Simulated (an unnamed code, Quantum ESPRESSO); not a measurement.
# Praseodymium: heat capacity C_V against temperature, fitted and tested on a withheld row

This is not the structure that Pr takes at ambient pressure and room temperature; it is a model or a phase of other conditions.

System: Praseodymium, 2 Pr in the cell, space group P6_3/mmc. Cell as run: a = 3.729, b = 3.729, c = 6.031 Å, angles 90.0, 90.0, 120.0°, 2 atoms.

Method: DFT PBE, scalar-relativistic, plane waves, PseudoDojo norm-conserving, 4f in core pseudopotentials (Quantum ESPRESSO 7.5). Settings shared by all rows: cutoff 44 Ry, 12×12×6 k-mesh, Marzari-Vanderbilt occupations, smearing width 0.02 Ry, 3×3×2 q-mesh, acoustic sum rule “crystal”, DOS mesh 14×14×7. The files freeze the 4f shell of Pr into the core, so its moment is left out. λ is 1.2 by Gaussian broadening on the dense mesh and 1.2 by the unnamed code's sums without a broadening; neither is converged in the meshes. QE PseudoDojo and the unnamed code, PseudoDojo differ by 0.8 cm⁻¹ in the root mean square and by 1.2 cm⁻¹ at most, 1.1 % of the highest mode compared (acoustic modes at Γ left out; ph.x's values are those before the sum rule). These are harmonic frequencies at zero temperature: anharmonic shifts and linewidths and thermal expansion are left out. Spin-orbit coupling is left out, which can matter for the heavy elements here. The 4f electrons are frozen in the core as for a trivalent ion, so their moments and any magnetic order are left out. The cutoff lies under the value recommended for these files.

Harmonic thermodynamic functions per atom, summed over the density of states scaled to three modes an atom; melting is ignored.

Computed values, one withheld:

```csv
temperature (K),heat capacity C_V (J/mol-atom/K)
0,0.00
50,18.23
100,22.94
200,?
300,24.71
400,24.81
500,24.86
600,24.88
700,24.90
800,24.91
900,24.92
1000,24.92
```

Q: What heat capacity C_V should the row at temperature = 200 K hold? Fit a suitable law to the other rows.

**Law.** At high temperature the harmonic heat capacity approaches 3R as C_V = 3R (1 − Θ²/20T² + b/T⁴), a parabola in 1/T², with Θ the second-moment Debye temperature. Only rows above 0.85 × 3R are used. In symbols, C_V = c0 + c1 w + c2 w², w = 10⁴/T², with heat capacity C_V in J/mol-atom/K.

**Fit.** Least squares on 9 rows gives c0 = 24.9426, c1 = -2.1114 and c2 = 0.10881.

```csv
temperature (K),w,computed,fit,computed − fit
100,1,22.94,22.940,0.000
300,0.11111,24.71,24.709,0.001
400,0.0625,24.81,24.811,-0.001
500,0.04,24.86,24.858,0.002
600,0.027778,24.88,24.884,-0.004
700,0.020408,24.90,24.900,0.000
800,0.015625,24.91,24.910,0.000
900,0.012346,24.92,24.917,0.003
1000,0.01,24.92,24.921,-0.001
```

The intercept, 24.94, stands against 3R = 24.94 J/(mol K). From the linear term, Θ = √(−20 × 10⁴ c1 / c0) = 130 K.

**Prediction.** At temperature = 200 K, w = 0.25, so the law predicts 24.422 J/mol-atom/K. The computed value is 24.42 J/mol-atom/K, within one unit of its last digit of the prediction. The row lies between fitted rows, so this is an interpolation. The miss is of the size of the rounding of the printed values.

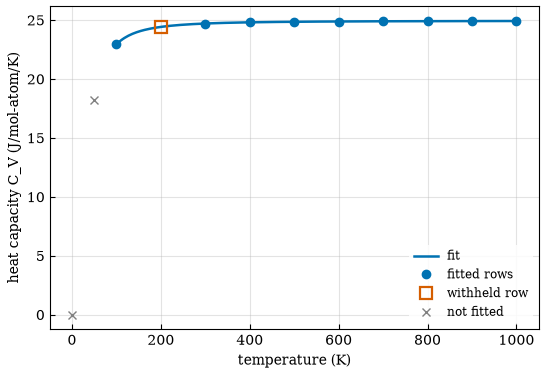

The rows, the fitted law and the withheld row.

Wall times in the study that this comes from, which may hold more runs than are used here (PBE, Pr, 2 atoms, k-mesh 12×12×6, cutoff 44 Ry, q-mesh 3×3×2), on shared hosts:

| program | run | hardware | wall time |
| --- | --- | --- | --- |
| Quantum ESPRESSO's ph.x | phonons by linear response | 8 MPI ranks of Arm Neoverse N1 | 44 min |
| Quantum ESPRESSO's matdyn.x | phonon density of states, Eliashberg function | 1 thread of Arm Neoverse N1 | 12 s |

Each time is that of one step. Some steps read the files of earlier runs, which need not all be listed here.

[Host names and launcher messages were left out of these logs when they were recorded.]

[Logs are printed without paths, hosts, clocks, repeated set-up lines and the standing remarks that a program may print on its own settings, such as how far it seeks lower states.]

[Hosts, paths, dates, database ids (printed as entryN), source tags and the programs' standing remarks are cut or masked in the printed files.]
